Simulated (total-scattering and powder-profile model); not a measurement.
# Reading crystallite size from peak widths: Fe₃BO₆

Fe₃BO₆ (space group Pnma, No. 62), with a = 10.048 Å, b = 8.531 Å and c = 4.466 Å. The lines were simulated for Cu Kα₁ and Kα₂ radiation with everything equal but the crystallites: large ones, ones of 100 nm and 30 nm, and ones with a microstrain of 0.1 %. The left panel shows the shape that the simulation gives one line, without its neighbours; the right one shows the widths of all lines. All widths are those of the Kα₁ line alone; the Kα₂ line beside it widens the peak that is measured.

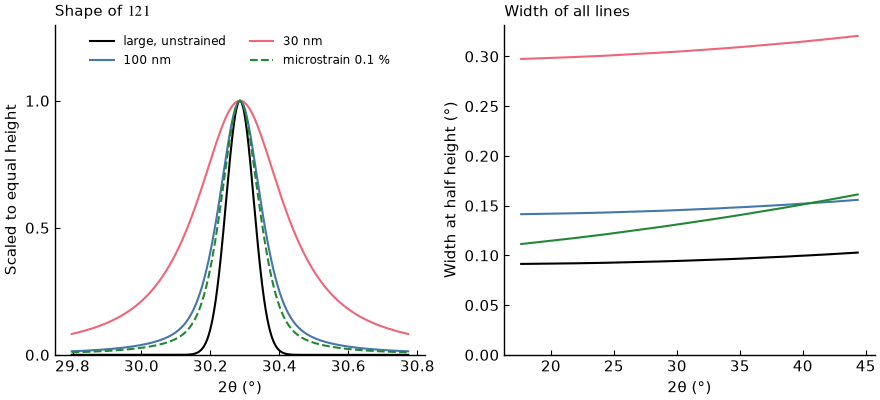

(121) at 30.3° is 0.095° wide for large, unstrained crystallites, which is the instrument's share, and 0.305° for crystallites of 30 nm. Scherrer's formula D = 0.9λ/(β cos θ), with the difference of 0.210° as β, gives 39 nm against the 30 nm put in; the two widths don't simply add, since the instrument's part is Gaussian and that of the size Lorentzian. Microstrain, a spread of the lattice constants, broadens lines by 4ε tan θ and so acts most at high angles (0.111° to 0.161° wide over this range at 0.1 %), while the size broadens them by 1/cos θ, nearly evenly at low angles. That difference tells the two apart.
